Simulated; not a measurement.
# Zone-centre vibrations of AlN

AlN (space group P6₃mc, No. 186), with a = 3.082 Å and c = 4.934 Å. Zone-centre modes computed with LDA by linear response (a plane-wave cutoff of 980 eV and 9 × 9 × 4 k-points), at the computed lattice constants. Each line is drawn with a width of 6 cm⁻¹, chosen for the plot; the lines are those of transverse modes, and the longitudinal ones of polar modes lie higher.

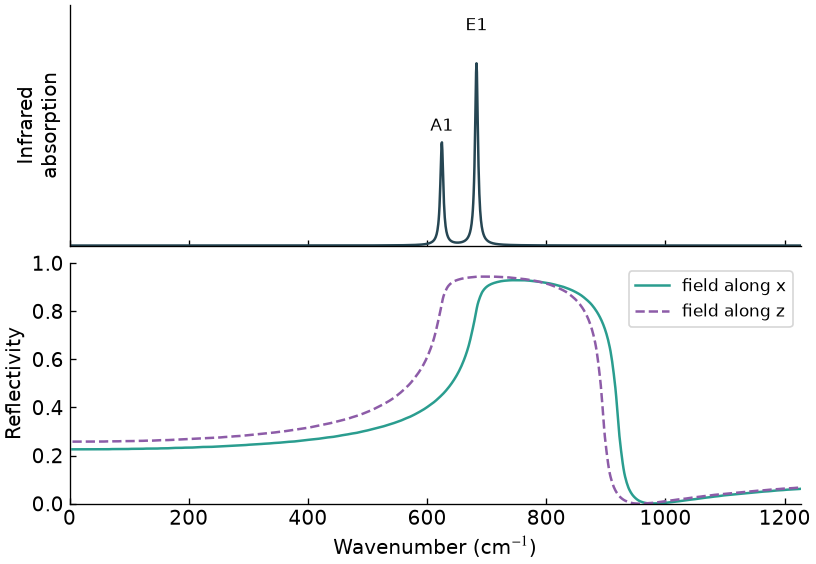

**At which wavenumber is the strongest infrared line?** 682.9 cm⁻¹.

**How many lines does the infrared spectrum show, counting those above 3 % of the strongest?** Two, although there are 9 optical modes at the zone centre.

With the field along x more than 80 % of the light is reflected from about 685 to 885 cm⁻¹: the reststrahlen band. The reflectivity treats each mode as an oscillator whose damping is assumed to be 2 % of its frequency.

Run time: 11 s on 8 threads of Intel Xeon 6975P-C (Granite Rapids), shared host (DFPT phonons, LDA, AlN, 4 atoms, k-mesh 9×9×4, cutoff 979.6 eV).
